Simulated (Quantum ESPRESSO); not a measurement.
# BaS: electron bands

BaS (space group Fm3̄m, No. 225), a = 6.388 Å. These bands were taken from a PBE calculation by Quantum ESPRESSO (a plane-wave cutoff of 544 eV). Dots are the computed points. Zero is the top of the valence band.

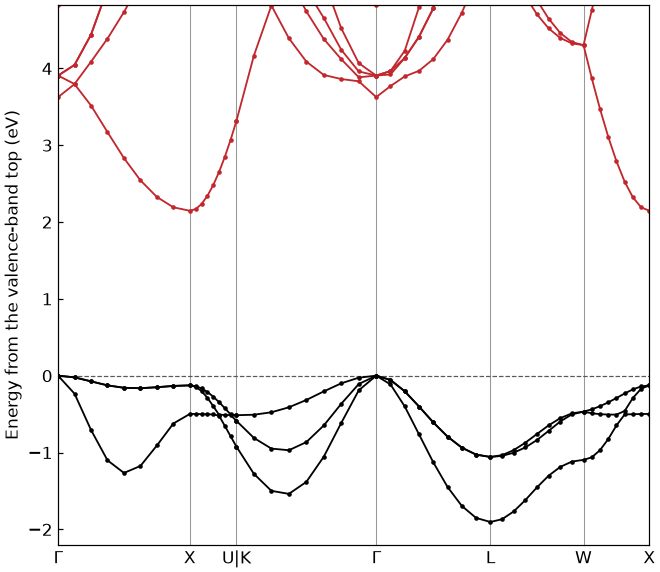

Along this path the valence-band top lies at Γ and the conduction-band bottom at X. The gap between them is 2.15 eV and indirect; the smallest vertical gap is 2.27 eV, at X. The uppermost set of filled bands, three in number, spans 1.9 eV on these lines. PBE as a rule gives too small a gap, so the measured one is probably larger. Spin–orbit coupling isn't included.

Wall times in the study that this comes from, which may hold more runs than are used here (Quantum ESPRESSO's pw.x, PBE, BaS, 2 atoms, cutoff 40 Ry), all on 4 MPI ranks of Arm Neoverse V1, shared host:

| run | k-mesh | wall time |
| --- | --- | --- |
| SCF | 6×6×6 | 3 s |
| bands at fixed density | – | 2.9 s |

Each time is that of one step. Some steps read the files of earlier runs, which need not all be listed here.

[This study's Quantum ESPRESSO runs used version 7.5.]
